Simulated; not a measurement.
# SrZrO₃: Seebeck coefficient of holes and electrons

SrZrO₃, tetragonal, space group P4mm (No. 99); a = 4.111 Å and c = 4.193 Å. Bands from the unnamed code (r²SCAN, 10 × 10 × 10 k-points) were interpolated to a fine mesh. Transport follows from them with one relaxation time τ for all states and with bands that stay as they are when carriers are added. The cell was relaxed with PBEsol.

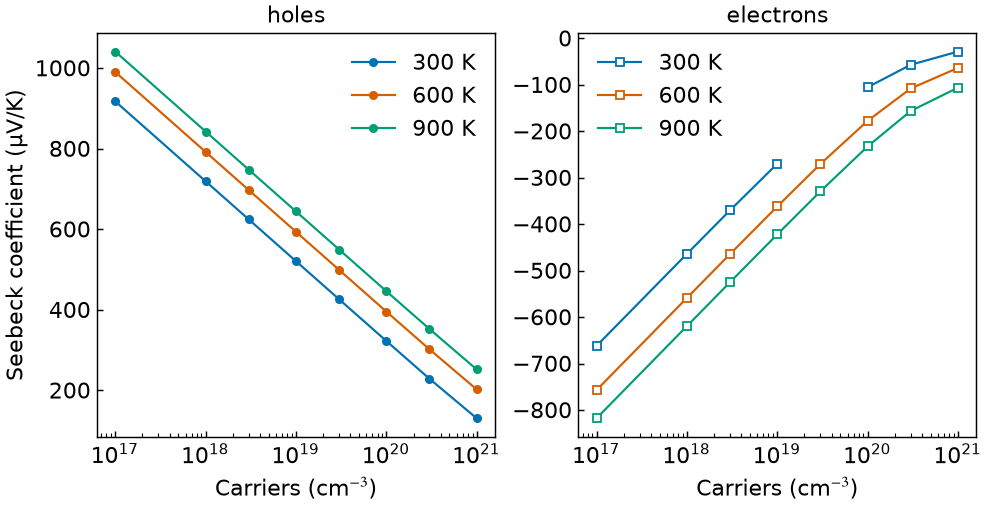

**Which carriers give the larger |S| at 300 K and 10²⁰ cm⁻³?** Holes: 322 µV/K against 105 µV/K.

**What is S of electrons at 10¹⁹ cm⁻³ and 300 K?** About −270 µV/K.

**What does heating to 900 K do to it?** |S| rises to 422 µV/K.

**Why does |S| fall with doping?** More carriers bring the Fermi level closer to the band of the electrons or into it, so that each carries less energy relative to the Fermi level.

Points that the mesh of k-points doesn't resolve are missing. The bands have no spin–orbit coupling, which in a crystal with Zr shifts and splits the band edges somewhat. Whether SrZrO₃ takes this structure at room conditions isn't tested here.

Values given without a source come from calculations.

Wall times in the study that this comes from, which may hold more runs than are used here (unnamed code, r2SCAN, SrZrO3, 5 atoms, k-mesh 6×6×6, cutoff 600 eV), all on 4 threads of Intel Xeon Platinum 8375C at 2.90GHz (Ice Lake), shared host:

| run | dense mesh | runs | wall time |
| --- | --- | --- | --- |
| SCF | – | 1 | 5.7 s |
| SCF, dense-mesh levels and bands, from a saved state | 10×10×10 | 1 | 15 s |
| SCF and states at listed k-points, from a saved state | – | 3 | 5.3 to 15 s each |

Each time is that of one step. Some steps read the files of earlier runs, which need not all be listed here.
